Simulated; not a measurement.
# Atoms in LiVCuO₄

LiVCuO₄ in the orthorhombic space group Imma, a = 5.659 Å, b = 5.780 Å and c = 9.198 Å. This is the relaxed structure, by PBE.

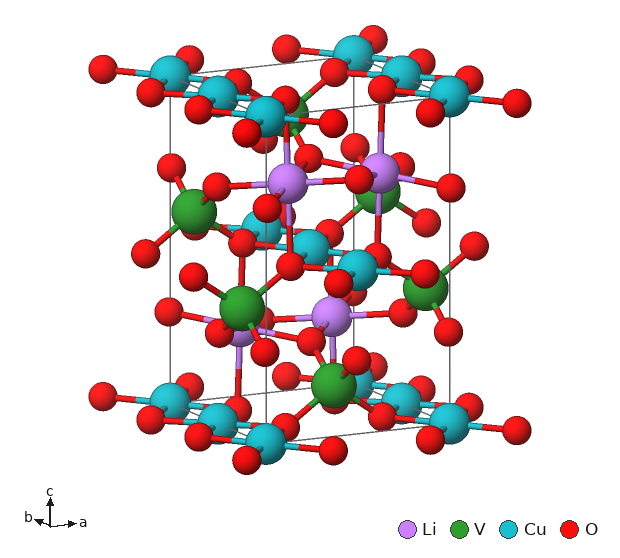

The frame is the conventional cell. Atoms beyond the cell are drawn where they complete the neighbours of those inside.

Around each Li lie six O, at the corners of a distorted octahedron, four at 2.09 Å and two at 2.34 Å. Each V has four O neighbours, two at 1.68 Å and two at 1.82 Å, at the corners of a distorted tetrahedron. Each Cu has four O neighbours, 1.97 Å away, in a flat square. The LiO₆ octahedra share edges with one another. No two VO₄ tetrahedra have an atom in common. The bonds link all atoms into one three-dimensional net.

The conventional cell holds 4 formula units in 300.8 Å³, which makes a density of 4.09 g/cm³.

Cost of the run (cell relaxation, PBE, spin-polarised, LiVCuO4, 14 atoms, k-mesh 6×6×6, cutoff 420 eV): 17 min of wall time on 4 threads of Arm Neoverse V1, shared host.
